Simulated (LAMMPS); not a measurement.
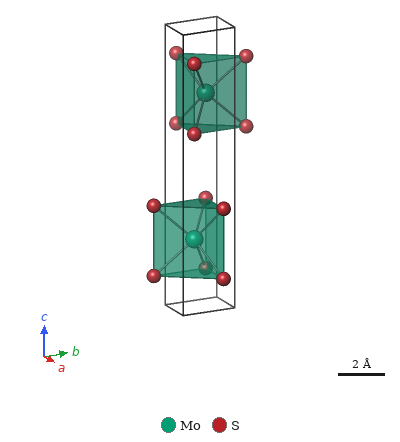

Fig. 1: The input geometry (polyhedral view of the cell of the calculation, seen slightly off an axis; polyhedra are completed across the faces of the cell). An atom can appear more than once, as a periodic image.

## Run report: MoS$_{2}$, geometry relaxation

- system: MoS$_{2}$ (P6₃/mmc, 6 atoms in the cell)
- method: classical potential MoS.rebomos (style rebomos) (LAMMPS 22 Jul 2025 update 4)

The structure derives from a Materials Project entry. The geometry comes from this level: r2scan-rvv10.

**Input**
```
units metal
boundary p p p
atom_style atomic
read_data data.lmp
pair_style rebomos
pair_coeff * * MoS.rebomos Mo S
thermo_style custom step pe press pxx pyy pzz pyz pxz pxy vol fmax
thermo_modify format float %.8f
dump 1 all custom 10 dump.lmp id type x y z fx fy fz
dump_modify 1 sort id format float %.8f
thermo 10
fix 1 all box/relax tri 0.0 vmax 0.001
min_style cg
minimize 0.0 1.0e-6 400 4000
minimize 0.0 1.0e-6 400 4000
unfix 1
undump 1
write_dump all custom end.lmp id type x y z modify sort id format float %.8f
run 0
```

**File data.lmp**
```
crystal

6 atoms
2 atom types

0.0 3.17300833 xlo xhi
0.0 2.74790582 ylo yhi
0.0 12.43541930 zlo zhi
-1.58650417 0.00000000 -0.00000000 xy xz yz

Masses

1 95.9500
2 32.0600

Atoms

1 1 1.58650417 0.91596861 3.10905310
2 1 0.00000000 1.83193721 9.32636620
3 2 0.00000000 1.83193721 4.66477559
4 2 1.58650417 0.91596861 10.88209323
5 2 0.00000000 1.83193721 1.55332607
6 2 1.58650417 0.91596861 7.77064370
```

Hardware: 1 thread of Arm Neoverse V2, 24 GiB of memory available, shared host.

Command:
```bash
lmp -in in.lmp -log none -nocite
```

**The program's output**
```
using 1 OpenMP thread(s) per MPI task
Reading data file ...
  triclinic box = (0 0 0) to (3.1730083 2.7479058 12.435419) with tilt (-1.5865042 0 -0)
WARNING: Triclinic box skew is large. LAMMPS will run inefficiently. (src/src/domain.cpp:221)
  1 by 1 by 1 MPI processor grid
  reading atoms ...
  6 atoms
  read_data CPU = 0.000 seconds
Neighbor list info ...
  max neighbors/atom: 2000, page size: 100000
  master list distance cutoff = 13.4
  ghost atom cutoff = 13.4
  binsize = 6.7, bins = 1 1 2
  1 neighbor lists, perpetual/occasional/extra = 1 0 0
  (1) pair rebomos, perpetual
      attributes: full, newton on, ghost
      pair build: full/bin/ghost
      stencil: full/ghost/bin/3d
      bin: standard
Setting up cg style minimization ...
  Unit style    : metal
  Current step  : 0
WARNING: Energy due to 6 extra global DOFs will be included in minimizer energies
 (src/src/min.cpp:222)
Per MPI rank memory allocation (min/avg/max) = 5.182 | 5.182 | 5.182 Mbytes
   Step         PotEng         Press           Pxx            Pyy            Pzz            Pyz            Pxz            Pxy           Volume          Fmax
         0  -42.96538964 62915.50696912 28125.83357492 28125.82856837 132494.85876408 0.00000001 0.00000001 0.00335375 108.42601332 1.53855097
        10  -43.05394506 36985.08795393 11032.43385557 11032.21786811 88890.61213813 0.00000218 -0.00020124 -1024.23603020 109.89633279 1.06981495
        20  -43.10758769 15932.11412826 -955.74371035 -955.74416617 49707.83026129 0.00000185 0.00010668 -1136.36006529 111.13311986 0.64510522
        30  -43.13410847 1722.89528429 -5157.77143868 -5157.54365861 15484.00095017 -0.00000060 0.00052734 0.95456678 111.91534727 0.27299580
        40  -43.14243427 -1827.41801649 -1204.11187997 -1205.14626176 -3072.99590774 -0.00000123 -0.00101644 574.74168969 111.43897017 0.06962025
        50  -43.14859913 157.98544548 889.42091231 887.00583684 -1302.47041271 -0.00000248 -0.00111472 477.44582040 110.23620627 0.08018607
        60  -43.15388614 1562.44761697 2564.83519450 2558.69322993 -436.18557352 -0.00001025 -0.00285653 1009.89823105 109.10323461 0.07731734
        70  -43.15794857 -573.74685075 -745.52217932 -741.77344752 -233.94492540 0.00000466 0.00114645 -359.31585306 108.41143567 0.06563817
        80  -43.16076202 763.61131280 704.87488547 713.17552014 872.78353280 0.00001392 -0.00015073 20.95743639 107.56267813 0.06172965
        90  -43.16844793 961.91239718 581.40721091 586.18490918 1718.14507144 0.19676929 -0.44676289 -94.04553918 106.68785430 0.05138695
       100  -43.16950807 797.01728402 526.56856689 539.09787154 1325.38541363 0.05846198 -0.21357089 -203.11320814 105.99909537 0.02560021
       110  -43.16967129 -7.63600200 -20.34418829 -8.91651428 6.35269656 0.57012332 -2.63054085 8.30531854 105.69795720 0.00061710
       120  -43.16967134 1.46439612 1.55636812 1.65566528 1.18115497 -0.39059498 1.61707986 -0.35907349 105.69601548 0.00008019
       130  -43.16967135 -1.24146447 -1.67692845 -1.93906886 -0.10839609 0.53774131 -0.82897662 1.38035738 105.69587406 0.00004046
       140  -43.16967135 0.10900679 0.06089675 0.34704776 -0.08092413 -0.26393044 -0.27592391 0.16056865 105.69600106 0.00000472
       150  -43.16967135 0.11764220 -0.07317897 0.26751003 0.15859555 0.05783565 0.01447983 0.01185470 105.69601255 0.00000341
       160  -43.16967135 -0.00284273 -0.07660877 0.07466352 -0.00658295 -0.00563379 -0.00729424 0.03826926 105.69601083 0.00000121
       170  -43.16967135 -0.01801015 -0.00810323 -0.02372301 -0.02220420 0.00317801 -0.00480836 0.04232317 105.69601626 0.00000102
       179  -43.16967135 0.00207043 -0.00580065 0.00995840 0.00205355 0.00276680 -0.00593616 -0.00396179 105.69601891 0.00000028
Loop time of 0.0505641 on 1 procs for 179 steps with 6 atoms

99.9% CPU use with 1 MPI tasks x 1 OpenMP threads

Minimization stats:
  Stopping criterion = force tolerance
  Energy initial, next-to-last, final =
      -42.965389644977  -43.1696713467738  -43.1696713467738
  Force two-norm initial, final = 9.8545431 9.5623713e-07
  Force max component initial, final = 8.9664836 6.5832893e-07
  Final line search alpha, max atom move = 1 6.5832893e-07
  Iterations, force evaluations = 179 270

MPI task timing breakdown:
Section |  min time  |  avg time  |  max time  |%varavg| %total
---------------------------------------------------------------
Pair    | 0.043941   | 0.043941   | 0.043941   |   0.0 | 86.90
Neigh   | 0          | 0          | 0          |   0.0 |  0.00
Comm    | 0.0017247  | 0.0017247  | 0.0017247  |   0.0 |  3.41
Output  | 0.00049371 | 0.00049371 | 0.00049371 |   0.0 |  0.98
Modify  | 0          | 0          | 0          |   0.0 |  0.00
Other   |            | 0.004405   |            |       |  8.71

Nlocal:              6 ave           6 max           6 min
Histogram: 1 0 0 0 0 0 0 0 0 0
Nghost:           2172 ave        2172 max        2172 min
Histogram: 1 0 0 0 0 0 0 0 0 0
Neighs:              0 ave           0 max           0 min
Histogram: 1 0 0 0 0 0 0 0 0 0
FullNghs:         3240 ave        3240 max        3240 min
Histogram: 1 0 0 0 0 0 0 0 0 0

Total # of neighbors = 3240
Ave neighs/atom = 540
Neighbor list builds = 0
Dangerous builds = 0
Setting up cg style minimization ...
  Unit style    : metal
  Current step  : 179
WARNING: Energy due to 6 extra global DOFs will be included in minimizer energies
 (src/src/min.cpp:222)
Per MPI rank memory allocation (min/avg/max) = 6.432 | 6.432 | 6.432 Mbytes
   Step         PotEng         Press           Pxx            Pyy            Pzz            Pyz            Pxz            Pxy           Volume          Fmax
       179  -43.16967135 0.00207043 -0.00580065 0.00995840 0.00205355 0.00276680 -0.00593616 -0.00396179 105.69601891 0.00000028
       180  -43.16967135 -0.00401701 -0.00258469 -0.00407540 -0.00539093 0.00272466 -0.00562369 0.00065490 105.69601924 0.00000020
Loop time of 0.000673055 on 1 procs for 1 steps with 6 atoms

76.1% CPU use with 1 MPI tasks x 1 OpenMP threads

Minimization stats:
  Stopping criterion = force tolerance
  Energy initial, next-to-last, final =
     -43.1696713467738  -43.1696713467738  -43.1696713467737
  Force two-norm initial, final = 9.5432893e-07 6.4247544e-07
  Force max component initial, final = 6.5695805e-07 3.5564097e-07
  Final line search alpha, max atom move = 1 3.5564097e-07
  Iterations, force evaluations = 1 2

MPI task timing breakdown:
Section |  min time  |  avg time  |  max time  |%varavg| %total
---------------------------------------------------------------
Pair    | 0.00058426 | 0.00058426 | 0.00058426 |   0.0 | 86.81
Neigh   | 0          | 0          | 0          |   0.0 |  0.00
Comm    | 1.9668e-05 | 1.9668e-05 | 1.9668e-05 |   0.0 |  2.92
Output  | 0          | 0          | 0          |   0.0 |  0.00
Modify  | 0          | 0          | 0          |   0.0 |  0.00
Other   |            | 6.913e-05  |            |       | 10.27

Nlocal:              6 ave           6 max           6 min
Histogram: 1 0 0 0 0 0 0 0 0 0
Nghost:           2172 ave        2172 max        2172 min
Histogram: 1 0 0 0 0 0 0 0 0 0
Neighs:              0 ave           0 max           0 min
Histogram: 1 0 0 0 0 0 0 0 0 0
FullNghs:         3360 ave        3360 max        3360 min
Histogram: 1 0 0 0 0 0 0 0 0 0

Total # of neighbors = 3360
Ave neighs/atom = 560
Neighbor list builds = 0
Dangerous builds = 0
WARNING: No fixes with time integration, atoms won't move
Setting up Verlet run ...
  Unit style    : metal
  Current step  : 180
  Time step     : 0.001
Per MPI rank memory allocation (min/avg/max) = 4.057 | 4.057 | 4.057 Mbytes
   Step         PotEng         Press           Pxx            Pyy            Pzz            Pyz            Pxz            Pxy           Volume          Fmax
       180  -43.16967135 -0.00401701 -0.00258469 -0.00407540 -0.00539093 0.00272466 -0.00562369 0.00065490 105.69601924 0.00000020
Loop time of 9.9e-07 on 1 procs for 0 steps with 6 atoms

101.0% CPU use with 1 MPI tasks x 1 OpenMP threads

MPI task timing breakdown:
Section |  min time  |  avg time  |  max time  |%varavg| %total
---------------------------------------------------------------
Pair    | 0          | 0          | 0          |   0.0 |  0.00
Neigh   | 0          | 0          | 0          |   0.0 |  0.00
Comm    | 0          | 0          | 0          |   0.0 |  0.00
Output  | 0          | 0          | 0          |   0.0 |  0.00
Modify  | 0          | 0          | 0          |   0.0 |  0.00
Other   |            | 9.9e-07    |            |       |100.00

Nlocal:              6 ave           6 max           6 min
Histogram: 1 0 0 0 0 0 0 0 0 0
Nghost:           2172 ave        2172 max        2172 min
Histogram: 1 0 0 0 0 0 0 0 0 0
Neighs:              0 ave           0 max           0 min
Histogram: 1 0 0 0 0 0 0 0 0 0
FullNghs:         3360 ave        3360 max        3360 min
Histogram: 1 0 0 0 0 0 0 0 0 0

Total # of neighbors = 3360
Ave neighs/atom = 560
Neighbor list builds = 0
Dangerous builds = 0
```

**Trajectory as extended XYZ (Å, eV, eV/Å), 20 frames, from step=0 to step=180**
```
6
Lattice="3.1730 0.0000 0.0000 -1.5865 2.7479 0.0000 0.0000 0.0000 12.4354" Properties=species:S:1:pos:R:3:forces:R:3 step=0 energy=-42.96539 pressure_GPa=6.29
Mo    1.5865    0.9160    3.1091    0.0000   0.0000  -0.0001
Mo    0.0000    1.8319    9.3264    0.0000   0.0000   0.0001
S     0.0000    1.8319    4.6648    0.0000   0.0000   1.5386
S     1.5865    0.9160   10.8821    0.0000   0.0000   1.5385
S     0.0000    1.8319    1.5533    0.0000   0.0000  -1.5385
S     1.5865    0.9160    7.7706    0.0000   0.0000  -1.5386
6
Lattice="3.1786 0.0000 0.0000 -1.5867 2.7527 0.0000 0.0000 0.0000 12.5598" Properties=species:S:1:pos:R:3:forces:R:3 step=10 energy=-43.05395 pressure_GPa=3.70
Mo    1.5874    0.9152    3.0780    0.0113   0.0000  -0.0001
Mo   -0.0011    1.8327    9.3575   -0.0113   0.0000   0.0001
S    -0.0011    1.8327    4.6510   -0.0057   0.0000   1.0698
S     1.5874    0.9152   10.9305    0.0057   0.0000   1.0698
S    -0.0011    1.8327    1.5049   -0.0057   0.0000  -1.0698
S     1.5874    0.9152    7.7844    0.0057   0.0000  -1.0698
6
Lattice="3.1807 0.0000 0.0000 -1.5873 2.7546 0.0000 0.0000 0.0000 12.6841" Properties=species:S:1:pos:R:3:forces:R:3 step=20 energy=-43.10759 pressure_GPa=1.59
Mo    1.5876    0.9149    3.0469    0.0115   0.0000  -0.0001
Mo   -0.0019    1.8331    9.3885   -0.0115   0.0000   0.0001
S    -0.0018    1.8331    4.6373   -0.0058   0.0000   0.6451
S     1.5875    0.9149   10.9790    0.0058   0.0000   0.6451
S    -0.0018    1.8331    1.4564   -0.0058   0.0000  -0.6451
S     1.5875    0.9149    7.7981    0.0058   0.0000  -0.6451
6
Lattice="3.1764 0.0000 0.0000 -1.5881 2.7508 0.0000 0.0000 0.0000 12.8085" Properties=species:S:1:pos:R:3:forces:R:3 step=30 energy=-43.13411 pressure_GPa=0.17
Mo    1.5866    0.9155    3.0158   -0.0018   0.0000  -0.0001
Mo   -0.0017    1.8324    9.4196    0.0018   0.0000   0.0001
S    -0.0017    1.8324    4.6239    0.0009   0.0000   0.2730
S     1.5866    0.9155   11.0278   -0.0009   0.0000   0.2730
S    -0.0017    1.8324    1.4077    0.0009   0.0000  -0.2730
S     1.5866    0.9155    7.8115   -0.0009   0.0000  -0.2730
6
Lattice="3.1675 0.0000 0.0000 -1.5852 2.7432 0.0000 0.0000 0.0000 12.8253" Properties=species:S:1:pos:R:3:forces:R:3 step=40 energy=-43.14243 pressure_GPa=-0.18
Mo    1.5861    0.9168    3.0116   -0.0095   0.0000   0.0000
Mo    0.0017    1.8311    9.4238    0.0095   0.0000   0.0000
S     0.0017    1.8311    4.6314    0.0047   0.0000   0.0696
S     1.5861    0.9168   11.0437   -0.0047   0.0000   0.0696
S     0.0017    1.8311    1.3918    0.0047   0.0000  -0.0696
S     1.5861    0.9168    7.8040   -0.0047   0.0000  -0.0696
6
Lattice="3.1658 0.0000 0.0000 -1.5841 2.7416 0.0000 0.0000 0.0000 12.7010" Properties=species:S:1:pos:R:3:forces:R:3 step=50 energy=-43.14860 pressure_GPa=0.02
Mo    1.5861    0.9170    3.0427   -0.0062   0.0000   0.0000
Mo    0.0028    1.8309    9.3928    0.0062   0.0000   0.0000
S     0.0028    1.8309    4.6622    0.0031   0.0000   0.0801
S     1.5861    0.9170   11.0123   -0.0031   0.0000   0.0802
S     0.0028    1.8309    1.4231    0.0031   0.0000  -0.0802
S     1.5861    0.9170    7.7732   -0.0031   0.0000  -0.0801
6
Lattice="3.1642 0.0000 0.0000 -1.5847 2.7403 0.0000 0.0000 0.0000 12.5827" Properties=species:S:1:pos:R:3:forces:R:3 step=60 energy=-43.15389 pressure_GPa=0.16
Mo    1.5857    0.9172    3.0722   -0.0127  -0.0001   0.0000
Mo    0.0026    1.8307    9.3632    0.0127   0.0001   0.0000
S     0.0026    1.8307    4.6920    0.0064   0.0000   0.0773
S     1.5857    0.9172   10.9830   -0.0064   0.0000   0.0773
S     0.0026    1.8307    1.4524    0.0064   0.0000  -0.0773
S     1.5857    0.9172    7.7434   -0.0064   0.0000  -0.0773
6
Lattice="3.1674 0.0000 0.0000 -1.5828 2.7431 0.0000 0.0000 0.0000 12.4775" Properties=species:S:1:pos:R:3:forces:R:3 step=70 energy=-43.15795 pressure_GPa=-0.06
Mo    1.5868    0.9168    3.0985    0.0045   0.0000   0.0000
Mo    0.0034    1.8311    9.3369   -0.0045   0.0000   0.0000
S     0.0034    1.8311    4.7177   -0.0023   0.0000   0.0656
S     1.5868    0.9168   10.9561    0.0023   0.0000   0.0656
S     0.0034    1.8311    1.4793   -0.0023   0.0000  -0.0656
S     1.5868    0.9168    7.7177    0.0023   0.0000  -0.0656
6
Lattice="3.1662 0.0000 0.0000 -1.5832 2.7420 0.0000 0.0000 0.0000 12.3896" Properties=species:S:1:pos:R:3:forces:R:3 step=80 energy=-43.16076 pressure_GPa=0.08
Mo    1.5865    0.9170    3.1205    0.0000   0.0001   0.0000
Mo    0.0034    1.8310    9.3149    0.0000  -0.0001   0.0000
S     0.0034    1.8310    4.7398    0.0000   0.0000   0.0616
S     1.5865    0.9170   10.9342    0.0000   0.0000   0.0617
S     0.0034    1.8310    1.5012    0.0000   0.0000  -0.0617
S     1.5865    0.9170    7.6956    0.0000   0.0000  -0.0616
6
Lattice="3.1664 0.0000 0.0000 -1.5830 2.7422 0.0000 0.0000 -0.0000 12.2872" Properties=species:S:1:pos:R:3:forces:R:3 step=90 energy=-43.16845 pressure_GPa=0.10
Mo    1.5866    0.9169    3.1461    0.0014   0.0000   0.0000
Mo    0.0035    1.8310    9.2893   -0.0014   0.0000   0.0000
S     0.0035    1.8310    4.7652   -0.0007   0.0000   0.0512
S     1.5866    0.9169   10.9085    0.0007   0.0000   0.0514
S     0.0035    1.8310    1.5269   -0.0007   0.0000  -0.0514
S     1.5866    0.9169    7.6702    0.0007   0.0000  -0.0512
6
Lattice="3.1663 0.0000 0.0000 -1.5826 2.7421 0.0000 0.0000 -0.0000 12.2090" Properties=species:S:1:pos:R:3:forces:R:3 step=100 energy=-43.16951 pressure_GPa=0.08
Mo    1.5866    0.9169    3.1656    0.0031   0.0001   0.0000
Mo    0.0037    1.8310    9.2698   -0.0031  -0.0001   0.0000
S     0.0037    1.8310    4.7855   -0.0015   0.0000   0.0255
S     1.5867    0.9169   10.8897    0.0015   0.0000   0.0256
S     0.0037    1.8310    1.5457   -0.0015   0.0000  -0.0256
S     1.5867    0.9169    7.6500    0.0015   0.0000  -0.0255
6
Lattice="3.1664 0.0000 0.0000 -1.5833 2.7422 0.0000 0.0000 -0.0000 12.1731" Properties=species:S:1:pos:R:3:forces:R:3 step=110 energy=-43.16967 pressure_GPa=-0.00
Mo    1.5865    0.9169    3.1745    0.0006  -0.0002   0.0004
Mo    0.0033    1.8310    9.2609   -0.0006   0.0002  -0.0004
S     0.0033    1.8310    4.7952   -0.0003   0.0001  -0.0002
S     1.5865    0.9169   10.8816    0.0003  -0.0001   0.0004
S     0.0033    1.8310    1.5538   -0.0003   0.0001  -0.0004
S     1.5865    0.9169    7.6402    0.0003  -0.0001   0.0002
6
Lattice="3.1664 0.0000 0.0000 -1.5832 2.7422 0.0000 -0.0000 -0.0000 12.1730" Properties=species:S:1:pos:R:3:forces:R:3 step=120 energy=-43.16967 pressure_GPa=0.00
Mo    1.5865    0.9169    3.1745    0.0000   0.0000  -0.0001
Mo    0.0033    1.8310    9.2609    0.0000   0.0000   0.0001
S     0.0033    1.8310    4.7953    0.0000   0.0000   0.0000
S     1.5865    0.9169   10.8816    0.0000   0.0000   0.0000
S     0.0033    1.8310    1.5538    0.0000   0.0000   0.0000
S     1.5865    0.9169    7.6402    0.0000   0.0000   0.0000
6
Lattice="3.1664 0.0000 0.0000 -1.5832 2.7422 0.0000 0.0000 -0.0000 12.1729" Properties=species:S:1:pos:R:3:forces:R:3 step=130 energy=-43.16967 pressure_GPa=-0.00
Mo    1.5865    0.9169    3.1745    0.0000   0.0000   0.0000
Mo    0.0033    1.8310    9.2609    0.0000   0.0000   0.0000
S     0.0033    1.8310    4.7952    0.0000   0.0000   0.0000
S     1.5865    0.9169   10.8817    0.0000   0.0000   0.0000
S     0.0033    1.8310    1.5538    0.0000   0.0000   0.0000
S     1.5865    0.9169    7.6402    0.0000   0.0000   0.0000
6
Lattice="3.1664 0.0000 0.0000 -1.5832 2.7422 0.0000 0.0000 0.0000 12.1730" Properties=species:S:1:pos:R:3:forces:R:3 step=140 energy=-43.16967 pressure_GPa=0.00
Mo    1.5865    0.9169    3.1745    0.0000   0.0000   0.0000
Mo    0.0033    1.8310    9.2609    0.0000   0.0000   0.0000
S     0.0033    1.8310    4.7952    0.0000   0.0000   0.0000
S     1.5865    0.9169   10.8817    0.0000   0.0000   0.0000
S     0.0033    1.8310    1.5538    0.0000   0.0000   0.0000
S     1.5865    0.9169    7.6402    0.0000   0.0000   0.0000
6
Lattice="3.1664 0.0000 0.0000 -1.5832 2.7422 0.0000 0.0000 -0.0000 12.1730" Properties=species:S:1:pos:R:3:forces:R:3 step=150 energy=-43.16967 pressure_GPa=0.00
Mo    1.5865    0.9169    3.1745    0.0000   0.0000   0.0000
Mo    0.0033    1.8310    9.2609    0.0000   0.0000   0.0000
S     0.0033    1.8310    4.7952    0.0000   0.0000   0.0000
S     1.5865    0.9169   10.8817    0.0000   0.0000   0.0000
S     0.0033    1.8310    1.5538    0.0000   0.0000   0.0000
S     1.5865    0.9169    7.6402    0.0000   0.0000   0.0000
6
Lattice="3.1664 0.0000 0.0000 -1.5832 2.7422 0.0000 0.0000 -0.0000 12.1730" Properties=species:S:1:pos:R:3:forces:R:3 step=160 energy=-43.16967 pressure_GPa=-0.00
Mo    1.5865    0.9169    3.1745    0.0000   0.0000   0.0000
Mo    0.0033    1.8310    9.2609    0.0000   0.0000   0.0000
S     0.0033    1.8310    4.7952    0.0000   0.0000   0.0000
S     1.5865    0.9169   10.8817    0.0000   0.0000   0.0000
S     0.0033    1.8310    1.5538    0.0000   0.0000   0.0000
S     1.5865    0.9169    7.6402    0.0000   0.0000   0.0000
6
Lattice="3.1664 0.0000 0.0000 -1.5832 2.7422 0.0000 0.0000 -0.0000 12.1730" Properties=species:S:1:pos:R:3:forces:R:3 step=170 energy=-43.16967 pressure_GPa=-0.00
Mo    1.5865    0.9169    3.1745    0.0000   0.0000   0.0000
Mo    0.0033    1.8310    9.2609    0.0000   0.0000   0.0000
S     0.0033    1.8310    4.7952    0.0000   0.0000   0.0000
S     1.5865    0.9169   10.8817    0.0000   0.0000   0.0000
S     0.0033    1.8310    1.5538    0.0000   0.0000   0.0000
S     1.5865    0.9169    7.6402    0.0000   0.0000   0.0000
6
Lattice="3.1664 0.0000 0.0000 -1.5832 2.7422 0.0000 0.0000 -0.0000 12.1730" Properties=species:S:1:pos:R:3:forces:R:3 step=179 energy=-43.16967 pressure_GPa=0.00
Mo    1.5865    0.9169    3.1745    0.0000   0.0000   0.0000
Mo    0.0033    1.8310    9.2609    0.0000   0.0000   0.0000
S     0.0033    1.8310    4.7952    0.0000   0.0000   0.0000
S     1.5865    0.9169   10.8817    0.0000   0.0000   0.0000
S     0.0033    1.8310    1.5538    0.0000   0.0000   0.0000
S     1.5865    0.9169    7.6402    0.0000   0.0000   0.0000
6
Lattice="3.1664 0.0000 0.0000 -1.5832 2.7422 0.0000 0.0000 -0.0000 12.1730" Properties=species:S:1:pos:R:3:forces:R:3 step=180 energy=-43.16967 pressure_GPa=-0.00
Mo    1.5865    0.9169    3.1745    0.0000   0.0000   0.0000
Mo    0.0033    1.8310    9.2609    0.0000   0.0000   0.0000
S     0.0033    1.8310    4.7952    0.0000   0.0000   0.0000
S     1.5865    0.9169   10.8817    0.0000   0.0000   0.0000
S     0.0033    1.8310    1.5538    0.0000   0.0000   0.0000
S     1.5865    0.9169    7.6402    0.0000   0.0000   0.0000
```

**Results in brief**

- outcome: converged
- space group (tolerance 0.01 Å): P6₃/mmc (194)
- potential energy: −43.1697 eV
- pressure: 0.00 GPa
- final volume: 105.70 Å³
- final cell: a = 3.166 Å, b = 3.166 Å, c = 12.173 Å, α = 90.00°, β = 90.00°, γ = 120.00°
- peak memory: 0.03 GiB

The LAMMPS run behind this (6 atoms in its input) took 0.17 s of wall time on one thread of Arm Neoverse V2. The machine was shared with other jobs.
